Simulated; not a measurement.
# C2H5GeN: one molecule under many settings, part 2 of 2

Gaussian basis; the settings change from run to run. Earlier steps stand in the parts before.

## Step 7: CAM-B3LYP/def2-mTZVP

Options: high accuracy.

in.yaml

```yaml
crystal:
  periodic: [false, false, false]
  atoms:
    - {symbol: N, position_ang: [-0.952256, 1.254105, -0.839246]}
    - {symbol: Ge, position_ang: [0.475116, 0.238553, -0.277815]}
    - {symbol: C, position_ang: [0.141313, -1.529813, 0.333516]}
    - {symbol: C, position_ang: [0.319120, -0.711207, 1.360974]}
    - {symbol: H, position_ang: [-1.091224, 1.224520, -1.841067]}
    - {symbol: H, position_ang: [-0.880130, 2.225367, -0.564886]}
    - {symbol: H, position_ang: [1.854257, 0.627020, -0.827205]}
    - {symbol: H, position_ang: [-0.083836, -2.581380, 0.196793]}
    - {symbol: H, position_ang: [0.306242, -0.793464, 2.441837]}
basis:
  gaussian: {orbitals: def2-mTZVP}
hamiltonian: {xc: {name: CAM-B3LYP}}
accuracy: high
output: {forces: true}
```

Launch:

```console
$ dft run in.yaml --threads 2 --pin off --events-out ev --progress --plain --max-ram 4352MiB
```

Standard output:

```text
Functional definition: CAM-B3LYP
  name "CAM-B3LYP"
  cite "Yanai, Tew & Handy, Chem. Phys. Lett. 393, 51 (2004) doi:10.1016/j.cplett.2004.06.011"
  cite "Iikura, Tsuneda, Yanai & Hirao, J. Chem. Phys. 115, 3540 (2001) doi:10.1063/1.1383587"
  cite "Becke, Phys. Rev. A 38, 3098 (1988) doi:10.1103/PhysRevA.38.3098"
  cite "Lee, Yang & Parr, Phys. Rev. B 37, 785 (1988) doi:10.1103/PhysRevB.37.785"
  cite "Vosko, Wilk & Nusair, Can. J. Phys. 58, 1200 (1980) doi:10.1139/p80-159"
  parameter alpha = 0.19
  parameter beta = 0.46
  parameter omega = 0.33/bohr
  parameter ac = 0.81
  # Exact exchange under (alpha + beta erf(omega r))/r, Becke's under what is left of 1/r.
  exchange = (1 - alpha - beta)*b88_x + beta*b88_x_sr(omega) + alpha*exact_x + beta*exact_x_lr(omega)
  correlation = (1 - ac)*vwn5_c + ac*lyp_c
2180 factors; integrals over basis functions are off by at most 4.6e-9 eV
433 factors; integrals over basis functions are off by at most 2.1e-9 eV
mean field evaluation 1: about -60153.2233 eV, gradient 7.2e1 eV
mean field evaluation 2: about -60148.4643 eV, gradient 8.5e1 eV
mean field evaluation 4: about -60163.4362 eV, gradient 3.2e0 eV
mean field evaluation 8: about -60163.5720 eV, gradient 3.3e-1 eV
mean field evaluation 16: about -60163.5721 eV, gradient 1.9e-4 eV
mean field -60163.57213334 eV, -2210.9704955664 hartree, gradient 1.6e-8 eV, S^2 0.000000; 0 other end points of the search recorded, 0 dependent functions left out
the calculation of the forces begins
reference -60163.57215470 eV, -2210.9704963515 hartree; 28, 28 occupied and 80, 80 virtual orbitals, 2180 factors
Total energy: -60163.57215470 eV, -2210.9704963515 hartree
Atom 0 at    -0.952256     1.254105    -0.839246 Å, force     0.072196     0.010367    -0.017745 eV/Å
Atom 1 at     0.475116     0.238553    -0.277815 Å, force     0.100041    -0.038772     0.010884 eV/Å
Atom 2 at     0.141313    -1.529813     0.333516 Å, force     0.027080     0.067139     0.213600 eV/Å
Atom 3 at     0.319120    -0.711207     1.360974 Å, force    -0.022222    -0.198169    -0.112747 eV/Å
Atom 4 at    -1.091224     1.224520    -1.841067 Å, force    -0.068438     0.002801    -0.086075 eV/Å
Atom 5 at    -0.880130     2.225367    -0.564886 Å, force    -0.051198     0.094393     0.029261 eV/Å
Atom 6 at     1.854257     0.627020    -0.827205 Å, force    -0.068790    -0.008117     0.018541 eV/Å
Atom 7 at    -0.083836    -2.581380     0.196793 Å, force     0.016566     0.074378     0.023210 eV/Å
Atom 8 at     0.306242    -0.793464     2.441837 Å, force    -0.005234    -0.004020    -0.078929 eV/Å
Dipole moment:     0.122035     0.177933    -0.159749 e Å
```

It took 8 s on 2 threads of Arm Neoverse V2, shared host; peak memory 0.48 GiB.

Largest force 0.229 eV/Å, dipole 1.29 D.

## Step 8: HF/6-31G*

Set apart from the defaults: high accuracy, the search for lower states set to off.

Edit in.yaml of step 7 so:

```diff
@@ -13,5 +13,6 @@
 basis:
-  gaussian: {orbitals: def2-mTZVP}
-hamiltonian: {xc: {name: CAM-B3LYP}}
+  gaussian: {orbitals: "6-31G*"}
+hamiltonian: {xc: {name: HF}}
 accuracy: high
+scf: {lower_state_search: off}
 output: {forces: true}
```

Same command.

Standard output:

```text
Functional definition: HF
  name "HF"
  cite "Fock, Z. Phys. 61, 126 (1930) doi:10.1007/BF01340294"
  parent pbe
  exchange = exact_x
  correlation = 0
these checks for a lower state are left out or cut short: stability, starts, cluster_reference, orbital_swaps, neighbouring_geometries, increment
1971 factors; integrals over basis functions are off by at most 4.6e-9 eV
mean field evaluation 1: about -60081.7025 eV, gradient 3.5e1 eV
mean field evaluation 2: about -60081.7545 eV, gradient 3.5e1 eV
mean field evaluation 4: about -60084.6860 eV, gradient 3.3e0 eV
mean field evaluation 8: about -60084.7214 eV, gradient 1.6e-4 eV
mean field -60084.72143906 eV, -2208.0727859985 hartree, gradient 3.0e-8 eV, S^2 0.000000; 0 other end points of the search recorded, 0 dependent functions left out
the calculation of the forces begins
reference -60084.72143906 eV, -2208.0727859985 hartree; 28, 28 occupied and 62, 62 virtual orbitals, 1971 factors
Total energy: -60084.72143906 eV, -2208.0727859985 hartree
Atom 0 at    -0.952256     1.254105    -0.839246 Å, force     0.161773     0.520342    -0.434199 eV/Å
Atom 1 at     0.475116     0.238553    -0.277815 Å, force    -0.118573    -0.301950     0.258247 eV/Å
Atom 2 at     0.141313    -1.529813     0.333516 Å, force     0.027122    -0.039609     0.132753 eV/Å
Atom 3 at     0.319120    -0.711207     1.360974 Å, force     0.013952    -0.147699     0.006801 eV/Å
Atom 4 at    -1.091224     1.224520    -1.841067 Å, force     0.010065     0.037891     0.455971 eV/Å
Atom 5 at    -0.880130     2.225367    -0.564886 Å, force    -0.089321    -0.427008    -0.138034 eV/Å
Atom 6 at     1.854257     0.627020    -0.827205 Å, force    -0.061255     0.066430    -0.041966 eV/Å
Atom 7 at    -0.083836    -2.581380     0.196793 Å, force     0.071482     0.331635     0.115847 eV/Å
Atom 8 at     0.306242    -0.793464     2.441837 Å, force    -0.015245    -0.040033    -0.355419 eV/Å
Dipole moment:     0.139652     0.188741    -0.171351 e Å
Checks for a lower state left out: stability, starts, cluster_reference, orbital_swaps, neighbouring_geometries, increment
```

Wall time 2.8 s (2 threads of Arm Neoverse V2, shared host).

Largest force 0.697 eV/Å, dipole 1.40 D.

## Step 9: wB97M-V/def2-TZVPD

Set apart from the defaults: unrestricted orbitals, density fitting with def2-universal-jkfit.

Edit in.yaml of step 8 so:

```diff
@@ -13,6 +13,5 @@
 basis:
-  gaussian: {orbitals: "6-31G*"}
-hamiltonian: {xc: {name: HF}}
-accuracy: high
-scf: {lower_state_search: off}
+  gaussian: {orbitals: def2-TZVPD, fitting: {mean_field: def2-universal-jkfit}}
+magnetization: {spin_polarized: true, initial_magnetization: 0}
+hamiltonian: {xc: {name: wB97M-V}}
 output: {forces: true}
```

Launched as before.

Standard output:

```text
Functional definition: wB97M-V
  name "wB97M-V"
  cite "Mardirossian & Head-Gordon, J. Chem. Phys. 144, 214110 (2016) doi:10.1063/1.4952647"
  cite "Becke, J. Chem. Phys. 107, 8554 (1997) doi:10.1063/1.475007"
  cite "Vydrov & Van Voorhis, J. Chem. Phys. 133, 244103 (2010) doi:10.1063/1.3521275"
  # Of w^i u^j: cxij and so on, Table III.
  parameter omega = 0.3/bohr
  parameter cx = 0.15
  parameter cx01 = 1.007
  parameter cx10 = 0.259
  parameter css00 = 0.443
  parameter css04 = -1.437
  parameter css10 = -4.535
  parameter css20 = -3.390
  parameter css43 = 4.278
  parameter cos00 = 1.000
  parameter cos10 = 1.358
  parameter cos20 = 2.924
  parameter cos21 = -8.812
  parameter cos60 = -1.390
  parameter cos61 = 9.142
  parameter b = 6.0
  parameter c = 0.01
  gx(w, u) = 1 - cx + cx01*u + cx10*w
  gss(w, u) = css00 + css04*u^4 + css10*w + css20*w^2 + css43*w^4*u^3
  gos(w, u) = cos00 + cos10*w + (cos20 + cos21*u)*w^2 + (cos60 + cos61*u)*w^6
  exchange = spin_sum(e_x_unif_sr(omega)*gx(b97_w, b97_u_x)) + cx*exact_x_sr(omega) + exact_x_lr(omega)
  correlation = spin_sum(e_c_pw_mod_same_spin*gss(b97_w, b97_u_same))
      + integral(e_c_pw_mod_opposite_spin*gos(b97_w_opposite, b97_u_opposite)) + vv10(b, c)
583 factors; integrals over basis functions are off by at most 5.7e-1 eV
583 factors; integrals over basis functions are off by at most 8.0e-5 eV
mean field evaluation 1: about -60150.3060 eV, gradient 4.4e1 eV
mean field evaluation 2: about -60150.5383 eV, gradient 4.4e1 eV
mean field evaluation 4: about -60158.1396 eV, gradient 1.7e0 eV
mean field evaluation 8: about -60158.1574 eV, gradient 8.6e-2 eV
mean field evaluation 16: about -60158.1575 eV, gradient 5.6e-5 eV
mean field -60158.15750730 eV, -2210.7715117297 hartree, gradient 5.6e-5 eV, S^2 0.000000; 0 other end points of the search recorded, 0 dependent functions left out
the calculation of the forces begins
reference -60158.15756459 eV, -2210.7715138349 hartree; 28, 28 occupied and 182, 182 virtual orbitals, 583 factors
Total energy: -60158.15756459 eV, -2210.7715138349 hartree
Atom 0 at    -0.952256     1.254105    -0.839246 Å, force     0.007257     0.028200    -0.021328 eV/Å
Atom 1 at     0.475116     0.238553    -0.277815 Å, force     0.156446    -0.051975     0.012178 eV/Å
Atom 2 at     0.141313    -1.529813     0.333516 Å, force    -0.023079    -0.063551    -0.014168 eV/Å
Atom 3 at     0.319120    -0.711207     1.360974 Å, force    -0.001481    -0.002667     0.068743 eV/Å
Atom 4 at    -1.091224     1.224520    -1.841067 Å, force    -0.022480     0.014340    -0.008006 eV/Å
Atom 5 at    -0.880130     2.225367    -0.564886 Å, force    -0.024242     0.015553    -0.007754 eV/Å
Atom 6 at     1.854257     0.627020    -0.827205 Å, force    -0.111645    -0.012152     0.029146 eV/Å
Atom 7 at    -0.083836    -2.581380     0.196793 Å, force     0.023605     0.089774     0.039781 eV/Å
Atom 8 at     0.306242    -0.793464     2.441837 Å, force    -0.004381    -0.017522    -0.098593 eV/Å
Dipole moment:     0.099717     0.147814    -0.132518 e Å
```

Wall time 24 s (2 threads of Arm Neoverse V2, shared host); peak memory 0.89 GiB.

Largest force 0.165 eV/Å, dipole 1.07 D, ⟨S²⟩ 0.000.

## Step 10: All runs side by side

| level | charge | multiplicity | geometry | functions | energy (eV) | time |
| --- | --- | --- | --- | --- | --- | --- |
| r2SCAN0/cc-pVTZ | 0 | 1 | relaxed, point charge | 203 | -60160.890 | 7.5 s |
| wB97X-V/def2-SVPD | 0 | 1 | shaken | 138 | -60141.865 | 8 s |
| RPBE/ANO-RCC-VTZP | 0 | 1 | scaled | 203 | -60757.491 | 1.9 min |
| PBE0/def2-mTZVPP | 0 | 3 | relaxed, point charge | 123 | -60146.731 | 27 s |
| SVWN5/6-31G* | 0 | 1 | scaled | 90 | -60035.328 | 0.9 s |
| CAM-B3LYP/def2-mTZVP | 0 | 1 | relaxed | 108 | -60163.572 | 8 s |
| HF/6-31G* | 0 | 1 | relaxed | 90 | -60084.721 | 2.8 s |
| wB97M-V/def2-TZVPD | 0 | 1 | relaxed | 210 | -60158.158 | 24 s |

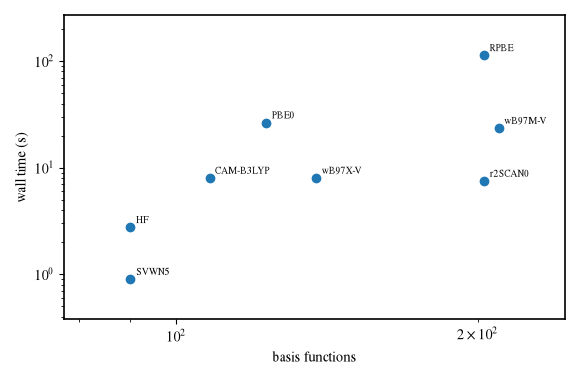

Wall time against the number of basis functions (shared host).

## Step 11: Outcome

This closing draws on all 2 parts.

| quantity | value |
| --- | --- |
| runs | 8 |
| quickest | SVWN5/6-31G*, 0.9 s |
| slowest | RPBE/ANO-RCC-VTZP, 1.9 min |
| spread of total energies, same state and geometry | 78.9 eV |
| dipole, same state and geometry | 1.07 to 1.40 D |

What this shows: RPBE/ANO-RCC-VTZP took 126 times as long as SVWN5/6-31G*. The jobs differ in tasks and options as well as level. The totals spread over 79 eV; they can't be compared across methods or bases. At the PBE0-D4/def2-TZVP geometry and in the same state, runs without warnings or point charges leave forces up to 0.70 eV/Å (HF/6-31G*), against 2.4 eV/Å where the atoms were moved. At that geometry and state the dipole changes by 31 % between the lowest and highest value.
